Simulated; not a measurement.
Run report: Li$_{2}$Nb$_{2}$O$_{7}$ (charge −2), single-point calculation

System: Li$_{2}$Nb$_{2}$O$_{7}$ (defect cell, 11 atoms in the cell, total charge −2).
Method: DFT LDA, scalar-relativistic, plane waves, PAW, PAW set soft_1, no spin polarisation.

The structure derives from an entry of the Crystallography Open Database. Figures and captions count atoms from 1; the log counts them from 0 in places.

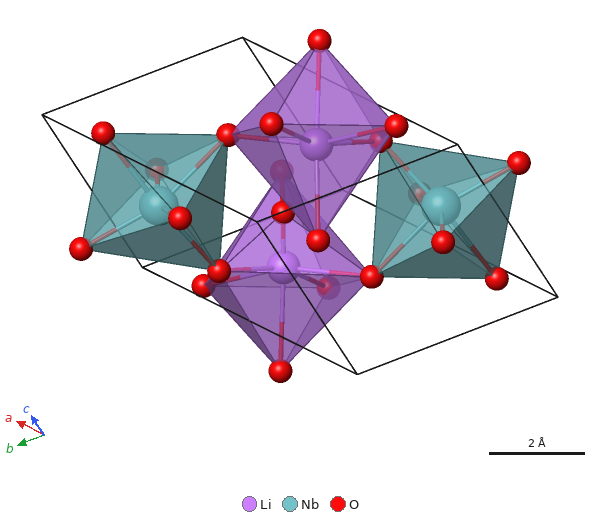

*The input geometry (polyhedral view of the reduced cell, seen at an oblique angle; polyhedra are completed across the faces of the cell).*

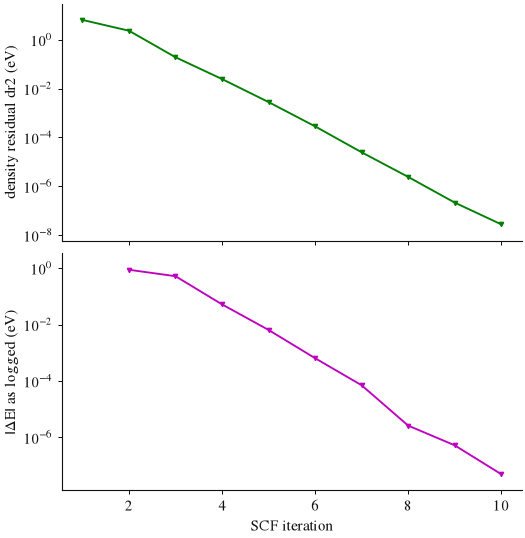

*Convergence of the self-consistent field: density residual dr2 and size of the energy change against the SCF iteration.*

The residual falls at every step.

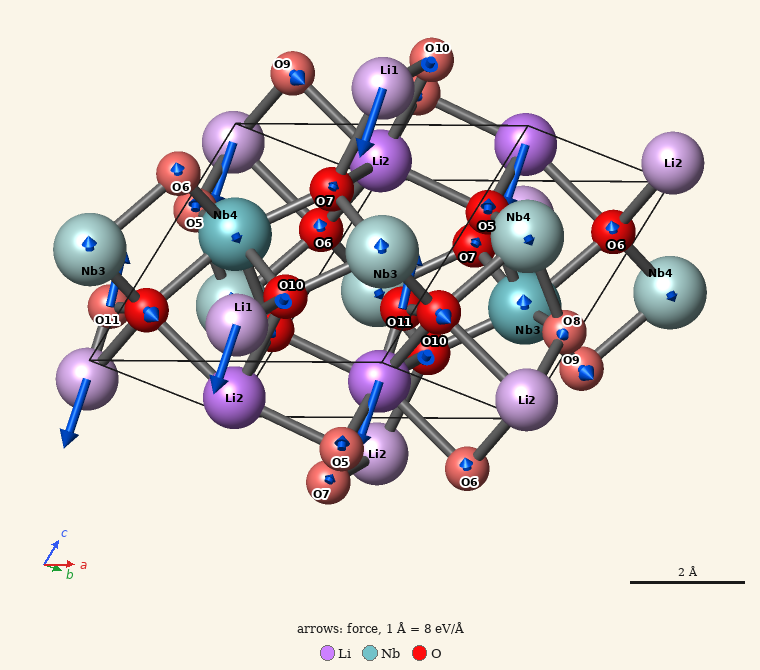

*Forces on the atoms as blue arrows (ball-and-stick view of the reduced cell, seen at an oblique angle; neighbours outside the cell are drawn fainter; atoms are numbered from 1 in the order of the input); the smallest are left out.*

The largest act on Li1 (10.33 eV/Å); O11 (9.08 eV/Å); O9 (3.17 eV/Å); O10 (3.12 eV/Å). The geometry is not a stationary point of this energy.

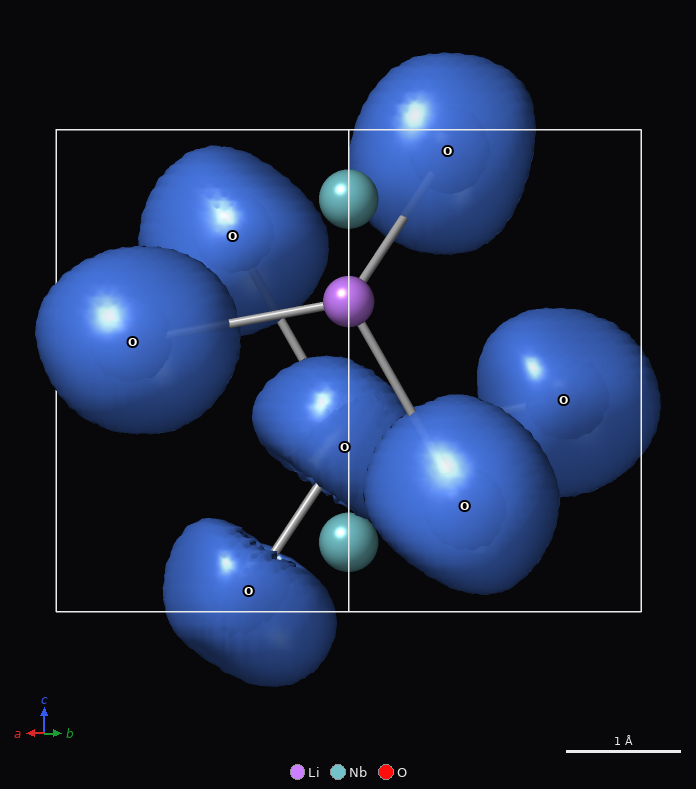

*Isosurface of the electron localisation function at 0.7 (blue), seen along [110]. Core shells and regions of very low density are left out. Sticks mark near contacts. The outline is the calculation cell.*

Along the contacts the grid gives the following. Li–O (1.34 Å): the ELF is about 0.75 at the midpoint. O–O (1.52 Å): the ELF peaks at about 0.65 between the atoms. Core electrons are frozen (PAW), so the fields are smoothed inside the atomic spheres.

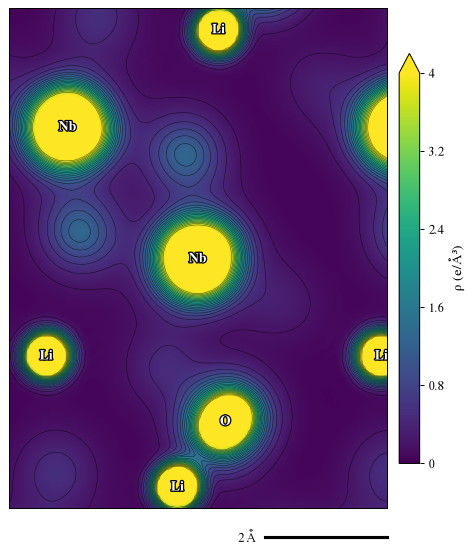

*Valence charge density (pseudo) on the (11̄0) plane of the calculation cell.*

The section cuts through Li, Nb and O sites. Li–O (1.34 Å): the density is about 1.7 e/Å³ at the midpoint. Away from the nuclei the density in this plane falls to 0.04 e/Å³ at its lowest.

The input and output of the run follow.

Input file
```yaml
crystal:
  lattice:
    - [2.5726161395, 1.4853006207, 4.6202390281]
    - [-2.5726161395, 1.4853006207, 4.6202390281]
    - [0.0, -2.9706012413, 4.6202390281]
  atoms:
    - { symbol: Li, position: [0.3566558827, 0.3566558827, 0.3566558827] }
    - { symbol: Li, position: [0.6433441173, 0.6433441173, 0.6433441173] }
    - { symbol: Nb, position: [0.1440506239, 0.1440506239, 0.1440506239] }
    - { symbol: Nb, position: [0.8559493761, 0.8559493761, 0.8559493761] }
    - { symbol: O, position: [0.560264296, 0.9564713529, 0.219967447] }
    - { symbol: O, position: [0.219967447, 0.560264296, 0.9564713529] }
    - { symbol: O, position: [0.9564713529, 0.219967447, 0.560264296] }
    - { symbol: O, position: [0.439735704, 0.0435286471, 0.780032553] }
    - { symbol: O, position: [0.780032553, 0.439735704, 0.0435286471] }
    - { symbol: O, position: [0.0435286471, 0.780032553, 0.439735704] }
    - { symbol: O, position: [-0.4932891091, 1.4932147969, 0.3407461437] }
total_charge: -2
basis:
  ecutwfc: 420
kpoints:
  mp_grid: { grid: [6, 6, 6] }
hamiltonian:
  xc: lda
  pseudopotentials: { kind: paw, paw: { folder: soft_1 } }
scf:
  occupations: { method: gaussian, width: 0.05 }
output:
  forces: true
  stress: true
  eigenvalues: true
  write_density: true
  write_potential: true
  elf: true
  volumetric_format: npy
```

Run as:
```bash
dft run input.yaml --threads 4 --pin off --max-ram 8192MiB --backend cpu --events-out ev --progress --plain --runs-dir out
```

The program's output
```
Warning: [file] the record states the generating functional pbe (its physics header spells it `PBE`), which answers neither for hamiltonian.xc's functional nor for the lda family's — results may be inconsistent (PPs are generated against a specific XC)
Warning: [file] the record states the generating functional pbe (its physics header spells it `PBE`), which answers neither for hamiltonian.xc's functional nor for the lda family's — results may be inconsistent (PPs are generated against a specific XC)
Warning: [file] the record states the generating functional pbe (its physics header spells it `PBE`), which answers neither for hamiltonian.xc's functional nor for the lda family's — results may be inconsistent (PPs are generated against a specific XC)
Engine: dft, aarch64-unknown-linux-gnu
Pseudopotentials: kind: paw
Pseudopotential: Li, paw, valence charge 3, recommended cutoff 420 eV (normal), [file]
Pseudopotential: Nb, paw, valence charge 13, recommended cutoff 420 eV (normal), [file]
Pseudopotential: O, paw, valence charge 6, recommended cutoff 420 eV (normal), [file]
Functional definition: SPW92
  exchange = slater_x
  correlation = pw_c
Crystal: 11 atoms, lattice volume = 105.927 Å³
Basis set: ecut = 420 eV, 2079 PW (Γ)
Bands: 49, of which v1, the nominal top of the filled ones, is band 38 counted from 1 (37 counted from 0)
Symmetry: 1 space group operations
Space group: P1 (ITA 1), of the structure as read, at distance tolerance 4.7e-5 Å
k-points: 112 of 216 (time reversal used)
Non-local potential: Li, projectors of the file, l = 0: 3, l = 1: 2, l = 2: 1
Non-local potential: Nb, projectors of the file, l = 0: 3, l = 1: 2, l = 2: 2, l = 3: 1
Non-local potential: O, projectors of the file, l = 0: 2, l = 1: 2, l = 2: 1
PAW form: soft (Blöchl's): semilocal exchange-correlation on the pseudo side does not see the compensation charge
PAW frozen core: Nb, regenerated for the run's functional, and the local potential with it (the file was generated under x = pbe(κ = 0.804, μ = 0.2195149727645171), c = pbe(β = 0.06672455060314922))
PAW frozen core: O, regenerated for the run's functional, and the local potential with it (the file was generated under x = pbe(κ = 0.804, μ = 0.2195149727645171), c = pbe(β = 0.06672455060314922))
PAW one-centre angular grid: Li, 110 points (default); XC on 64 Gauss nodes
PAW one-centre angular grid: Nb, 590 points (default); XC on 64 Gauss nodes
PAW one-centre angular grid: O, 110 points (default); XC on 64 Gauss nodes
Initial density: superposition of atomic densities (chi_scale 0.1, normalization cell, long waves kept (reshape's long-wave potential 0.03 eV rms))
Initial wavefunctions: pseudopotential atomic-orbital guess
Functional: x = slater, c = lda
SCF iter   1: F=—  HF=-13156.809816 eV  |F-HF|=—  |Δ(HF+E_count)|=         —  Δρ=8.47e-2  dr2=6.47e0  ethr=3.10e-3  ⟨swp⟩=6.0  Hψ=22624  notcnv=0  defer=5
preconditioner: auto → Kerker (q_TF=auto, 2.581 Å⁻¹)  [metal: Δε(μ)=0.002 eV  Ē_g=12.843 eV  σ=0.050 eV  W_gap=0.02  n_scr=26 (ndim 8)  ℏωp=27.0 eV  f_vac=0.000  D(μ)=6.25/eV (n_scr^D=58)]
SCF iter   2: F=—  HF=-13155.935628 eV  |F-HF|=—  |Δ(HF+E_count)|=   8.74e-1  Δρ=4.50e-2  dr2=2.34e0  ethr=3.10e-3  ⟨swp⟩=2.0  Hψ=7537  notcnv=0  defer=564
SCF iter   3: F=—  HF=-13155.418730 eV  |F-HF|=—  |Δ(HF+E_count)|=   5.17e-1  Δρ=8.93e-3  dr2=1.92e-1  ethr=3.09e-3  ⟨swp⟩=2.0  Hψ=7842  notcnv=0  defer=564
SCF iter   4: F=—  HF=-13155.366784 eV  |F-HF|=—  |Δ(HF+E_count)|=   5.19e-2  Δρ=3.04e-3  dr2=2.46e-2  ethr=2.53e-4  ⟨swp⟩=2.2  Hψ=7190  notcnv=0  defer=558
SCF iter   5: F=—  HF=-13155.360339 eV  |F-HF|=—  |Δ(HF+E_count)|=   6.44e-3  Δρ=1.36e-3  dr2=2.81e-3  ethr=3.23e-5  ⟨swp⟩=2.0  Hψ=7264  notcnv=0  defer=558
SCF iter   6: F=—  HF=-13155.359697 eV  |F-HF|=—  |Δ(HF+E_count)|=   6.42e-4  Δρ=5.14e-4  dr2=2.85e-4  ethr=3.69e-6  ⟨swp⟩=2.9  Hψ=8709  notcnv=0  defer=558
SCF iter   7: F=—  HF=-13155.359626 eV  |F-HF|=—  |Δ(HF+E_count)|=   7.05e-5  Δρ=1.25e-4  dr2=2.47e-5  ethr=3.75e-7  ⟨swp⟩=2.0  Hψ=7365  notcnv=0  defer=558
SCF iter   8: F=—  HF=-13155.359624 eV  |F-HF|=—  |Δ(HF+E_count)|=   2.62e-6  Δρ=3.51e-5  dr2=2.43e-6  ethr=3.24e-8  ⟨swp⟩=2.8  Hψ=8961  notcnv=0  defer=558
SCF iter   9: F=—  HF=-13155.359623 eV  |F-HF|=—  |Δ(HF+E_count)|=   5.24e-7  Δρ=1.10e-5  dr2=2.16e-7  ethr=3.20e-9  ⟨swp⟩=2.5  Hψ=7506  notcnv=0  defer=558
SCF iter  10: F=-13155.359623 eV  HF=-13155.359623 eV  |F-HF|=1.72e-8  |Δ(HF+E_count)|=   4.97e-8  Δρ=4.13e-6  dr2=2.78e-8  ethr=1.32e-10  ⟨swp⟩=15.1  Hψ=36415  notcnv=0
SCF 1 converged in 10 iterations: F = -13155.359623 eV  dr2 = 2.78e-8
  greatest PAW one-centre occupation: 1.001 electrons in one spin orbital (limit 2), on the Li atom at site 0 (counted from 0), in its partial waves of l = 0
SCF converged after 10 iterations
Free energy (F): -13155.359623 eV
Harris-Foulkes:  -13155.359623 eV  (|F-HF|=1.72e-8)
Internal energy: -13155.354670 eV  (E = F + TS)
E sigma→0 (E₀):  -13155.357146 eV
Entropy (-TS):   -0.004954 eV (-0.450 meV/atom)
Fermi energy:    12.002227 eV
--- Per-component energies (eV) ---
  E_band       = -438.149849
  E_kinetic    = 2018.828463
  E_local      = -4558.650557  (includes V_loc(G=0)·N_el)
  E_nonlocal   = 547.804006
  E_hartree    = 1619.088186
  E_xc         = -866.250693
  E_vxc        = -1091.695613  (∫ρ·V_xc dr)
  E_paw        = -7058.524466  (= ΣΔE_a)
  E_vpaw       = -592.621027  (= ΣTr[D̂ρ^β])
  E_aug_tail   = 0.006275  (compensation charges beyond the density's cutoff)
  E_ewald      = -4859.185721
  E_core_change = 1.529838  (= ΣΔE_core)
  E_smearing   = -0.004954  (= −TS)
  E_closure    = 0.000000  (closes the sum)
  E_deformation_potential = -36.970342  (in the stress; not in F)
  Σ components = -13155.359623   (vs F -13155.359623, Δ=0.00e0)
--- Forces (eV/Å), atoms counted from 1 ---
  atom   1  Li    -0.39280865    -3.93428380    -9.54559245
  atom   2  Li    -0.11417298     0.13222041    -0.18163683
  atom   3  Nb     1.39476174     0.50554624     1.68722813
  atom   4  Nb    -0.78082195     0.31837118    -1.22314253
  atom   5  O     -0.65289473    -0.20404505     2.19003695
  atom   6  O      1.28576110     0.32662224     1.35824333
  atom   7  O     -0.49050467     0.43772953     1.22313422
  atom   8  O      1.19915746    -0.12403455    -1.21686725
  atom   9  O      0.73537596     2.37094751    -1.97895403
  atom  10  O     -2.08273232    -2.03883339    -1.11959198
  atom  11  O     -0.10111444     2.20975349     8.80714240
  max |Σ_I F_I| component: 6.52e-6 eV/Å
--- Stress (GPa, compression-positive) ---
       12.759475       5.200239       1.361220
        5.200240      11.029294       9.613271
        1.361222       9.613273      15.600720
  P = ⅓ Tr σ = 13.1298 GPa (131.298 kbar)
--- Band table (eV; the first three rows and the last of 112) ---
  k-point 0: bands = ["-45.2811", "-44.8502", "-34.6905", "-33.1553", "-22.0229", "-21.9972", "-21.5994", "-21.3308", "-21.3148", "-21.1479", "-11.4551", "-8.8046", "-8.0699", "-7.7831", "-7.4871", "-7.3673", "-5.2164", "2.2141", "2.7781", "2.9334", "3.9342", "4.0441", "4.3415", "4.4341", "4.5272", "5.3055", "5.6379", "5.8822", "5.9469", "6.3499", "6.9011", "6.9593", "7.1266", "7.2650", "7.4100", "9.3047", "9.8721", "11.9264", "12.3977", "12.8701", "12.9121", "12.9381", "13.1673", "14.4323", "15.3380", "16.4157", "16.5888", "16.8509", "17.1200"]
  k-point 1: bands = ["-45.2796", "-44.8518", "-34.6905", "-33.1554", "-22.0114", "-22.0069", "-21.5950", "-21.3451", "-21.3136", "-21.1438", "-11.4282", "-8.7662", "-8.0995", "-7.8291", "-7.5268", "-7.3193", "-5.2060", "2.2172", "2.8051", "2.9451", "3.7770", "4.0628", "4.2135", "4.5507", "4.7969", "5.2229", "5.3795", "5.7955", "6.3216", "6.4490", "6.6578", "6.9538", "7.0630", "7.2202", "7.5239", "9.2764", "9.8120", "11.8447", "12.3134", "12.5740", "12.9079", "13.1918", "13.3092", "14.3322", "15.7109", "16.3544", "16.4603", "16.9629", "17.1113"]
  k-point 2: bands = ["-45.2765", "-44.8550", "-34.6905", "-33.1554", "-22.0378", "-21.9699", "-21.5985", "-21.3873", "-21.2817", "-21.1460", "-11.3802", "-8.6276", "-8.1443", "-7.9116", "-7.6893", "-7.2352", "-5.1697", "2.2567", "2.8092", "3.0373", "3.7110", "3.9150", "4.0339", "4.6082", "4.8943", "5.2902", "5.5115", "5.6806", "6.2068", "6.5305", "6.7378", "6.9887", "7.0605", "7.2202", "7.3636", "9.2627", "9.6950", "11.8055", "12.1332", "12.2711", "12.8496", "13.3446", "13.5861", "14.2507", "15.7554", "16.2801", "16.8014", "17.0873", "17.4011"]
  k-point 111: bands = ["-45.2809", "-44.8503", "-34.6906", "-33.1555", "-22.0256", "-22.0003", "-21.6134", "-21.3279", "-21.3099", "-21.1420", "-11.4205", "-8.6351", "-8.0726", "-7.8407", "-7.6303", "-7.3690", "-5.2051", "2.3710", "2.9063", "3.4217", "3.7913", "3.9442", "4.0992", "4.5392", "4.8446", "4.9805", "5.3617", "5.4209", "5.7860", "6.2575", "6.5070", "7.0252", "7.0575", "7.2014", "7.5755", "9.5240", "9.8513", "11.9925", "12.3481", "12.9325", "13.0557", "13.1506", "13.2341", "14.3220", "16.4110", "16.5820", "16.6927", "16.9321", "17.0447"]
```

Results in brief

```tsv
quantity	value
outcome	converged
electrons treated	76
free energy	−13155.3596 eV
Fermi energy	12.002 eV
gap on the k-point mesh	none (metallic)
pressure	13.13 GPa
largest force (length of the vector)	10.332 eV/Å
hardware	4 threads of Arm Neoverse V2, 24 GiB of memory available, shared host
wall time	22 s (CPU time 87 s)
peak memory	0.68 GiB
```

Notes

The program warns: the PAW datasets were made with another functional.
